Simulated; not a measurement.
# Foreign atoms in BaO: formation energies and levels

Foreign atoms in BaO (Fm3̄m): Al on a Ba site (Al_Ba); Be on a Ba site (Be_Ba); B on a Ba site (B_Ba); Au on a Ba site (Au_Ba); Tl on a Ba site (Tl_Ba); In on a Ba site (In_Ba). All were run with r²SCAN. Each line is the lowest formation energy of one defect, its slope the charge, its dots the transition levels. Chemical potentials are those of the pure elements.

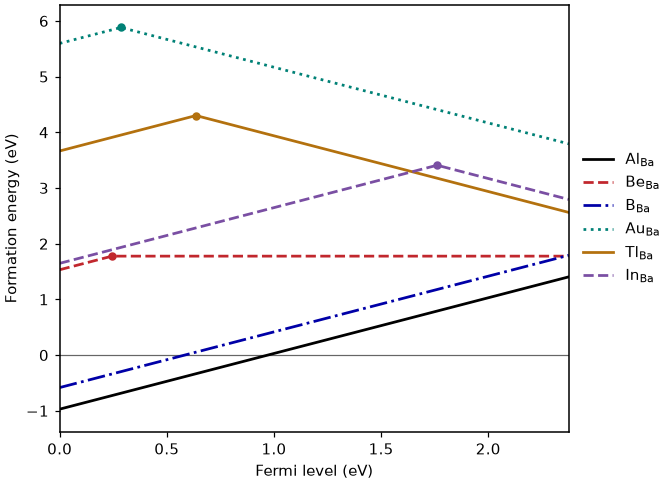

Al_Ba and B_Ba are donors for every position of the Fermi level in the gap. Be_Ba is a donor with its level in the gap, 2.13 eV below the conduction edge. Au_Ba, Tl_Ba and In_Ba can act either way, depending on the Fermi level.

| defect | charge states | transition levels above the valence edge (eV) |
| --- | --- | --- |
| Al_Ba | +1 to −1 | none, +1 throughout |
| Be_Ba | +1 to −1 | +1/0 at 0.24 |
| B_Ba | +1 to −1 | none, +1 throughout |
| Au_Ba | +1 to −1 | +1/−1 at 0.29 |
| Tl_Ba | +1 to −1 | +1/−1 at 0.64 |
| In_Ba | +1 to −1 | +1/−1 at 1.76 |

Charged states carry finite-size corrections of up to 0.39 eV. The gap is 2.38 eV in r²SCAN, as a rule still less than the measured one. Compounds of the foreign elements can set lower chemical potentials, which raises each defect's energy by an amount of its own and leaves its levels alone; so compare slopes and levels rather than heights.

Values given without a source come from calculations.

Measured cost of this study's runs, whether or not they are used above, on shared hosts:

| run | level | formula | atoms | charge | k-mesh | cutoff | hardware | runs | wall time |
| --- | --- | --- | --- | --- | --- | --- | --- | --- | --- |
| relaxation of atoms | r2SCAN | Ba26AlO27 | 54 | -1 to +1 | 1×1×1 | 500 eV | 4 threads of Intel Xeon 6975P-C (Granite Rapids) | 2 | 3.2 min each |
| relaxation of atoms | r2SCAN, spin-polarised | Ba26AlO27 | 54 | 0 | 1×1×1 | 500 eV | 4 threads of Intel Xeon 6975P-C (Granite Rapids) | 1 | 6.8 min |
| SCF and bands | r2SCAN | BaO | 2 | 0 | 3×3×3 to 6×6×6 | 500 eV | 4 threads of Intel Xeon 6975P-C (Granite Rapids) | 2 | 1.3 to 1.5 s each |
| SCF, from a saved state | r2SCAN | Ba26AlO27 | 54 | -1 to +1 | 2×2×2 | 500 eV | 4 threads of Intel Xeon 6975P-C (Granite Rapids) | 2 | 77 to 83 s each |
| SCF, from a saved state | r2SCAN, spin-polarised | Ba26AlO27 | 54 | 0 | 2×2×2 | 500 eV | 4 threads of Intel Xeon 6975P-C (Granite Rapids) | 2 | 3.2 to 3.7 min each |
| SCF and fields at the nuclei, from a saved state | r2SCAN, spin-polarised | Ba26AlO27 | 54 | 0 | 2×2×2 | 500 eV | 4 threads of Intel Xeon 6975P-C (Granite Rapids) | 1 | 3.1 min |
| place-levels (post-processing) | r2SCAN | Ba26AlO27 | 54 | 0 | – | – | 4 threads of Intel Xeon 6975P-C (Granite Rapids) | 1 | 0.29 s |
| relaxation of atoms | r2SCAN, spin-polarised | Ba26BeO27; Ba26BO27; Ba26AuO27 | 54 | -1 to +1 | 1×1×1 | 500 eV | 4 threads of Arm Neoverse V2 | 6 | 14 to 27 min each |
| relaxation of atoms | r2SCAN | Ba26BeO27; Ba26BO27; Ba26AuO27 | 54 | -1 to +1 | 1×1×1 | 500 eV | 4 threads of Arm Neoverse V2 | 5 | 5.1 to 8.6 min each |
| SCF and bands | r2SCAN | BaO | 2 | 0 | 3×3×3 to 6×6×6 | 500 eV | 4 threads of Arm Neoverse V2 | 6 | 1.3 to 1.7 s each |
| SCF and fields at the nuclei, from a saved state | r2SCAN, spin-polarised | Ba26BeO27; Ba26BO27; Ba26AuO27 | 54 | -1 to +1 | 2×2×2 | 500 eV | 4 threads of Arm Neoverse V2 | 6 | 4.4 to 6.6 min each |
| SCF, from a saved state | r2SCAN | Ba26BeO27; Ba26BO27; Ba26AuO27 | 54 | -1 to +1 | 2×2×2 | 500 eV | 4 threads of Arm Neoverse V2 | 7 | 2.2 to 2.4 min each |
| place-levels (post-processing) | r2SCAN | Ba26BeO27; Ba26BO27; Ba26AuO27 | 54 | 0 | – | – | 4 threads of Arm Neoverse V2 | 3 | 0.28 to 0.38 s each |
| SCF, from a saved state | r2SCAN, spin-polarised | Ba26BO27; Ba26AuO27 | 54 | 0 | 2×2×2 | 500 eV | 4 threads of Arm Neoverse V2 | 6 | 5.9 to 9.2 min each |
| relaxation of atoms | r2SCAN | Ba26TlO27; Ba26InO27 | 54 | -1 to +1 | 1×1×1 | 500 eV | 4 threads of Arm Neoverse V1 | 4 | 2.9 to 10 min each |
| relaxation of atoms | r2SCAN, spin-polarised | Ba26TlO27; Ba26InO27 | 54 | 0 to +1 | 1×1×1 | 500 eV | 4 threads of Arm Neoverse V1 | 3 | 11 to 24 min each |
| SCF and bands | r2SCAN | BaO | 2 | 0 | 3×3×3 to 6×6×6 | 500 eV | 4 threads of Arm Neoverse V1 | 4 | 1.6 to 2 s each |
| SCF, from a saved state | r2SCAN | Ba26TlO27; Ba26InO27 | 54 | -1 to +1 | 2×2×2 | 500 eV | 4 threads of Arm Neoverse V1 | 4 | 2.7 to 3.1 min each |
| SCF, from a saved state | r2SCAN, spin-polarised | Ba26TlO27; Ba26InO27 | 54 | 0 | 2×2×2 | 500 eV | 4 threads of Arm Neoverse V1 | 5 | 6.7 to 7.9 min each |
| SCF and fields at the nuclei, from a saved state | r2SCAN, spin-polarised | Ba26TlO27; Ba26InO27 | 54 | 0 to +1 | 2×2×2 | 500 eV | 4 threads of Arm Neoverse V1 | 3 | 6 to 6.5 min each |
| place-levels (post-processing) | r2SCAN | Ba26TlO27; Ba26InO27 | 54 | 0 | – | – | 4 threads of Arm Neoverse V1 | 2 | 0.34 to 0.41 s each |

Each time is that of one step. Some steps read the files of earlier runs, which need not all be listed here.
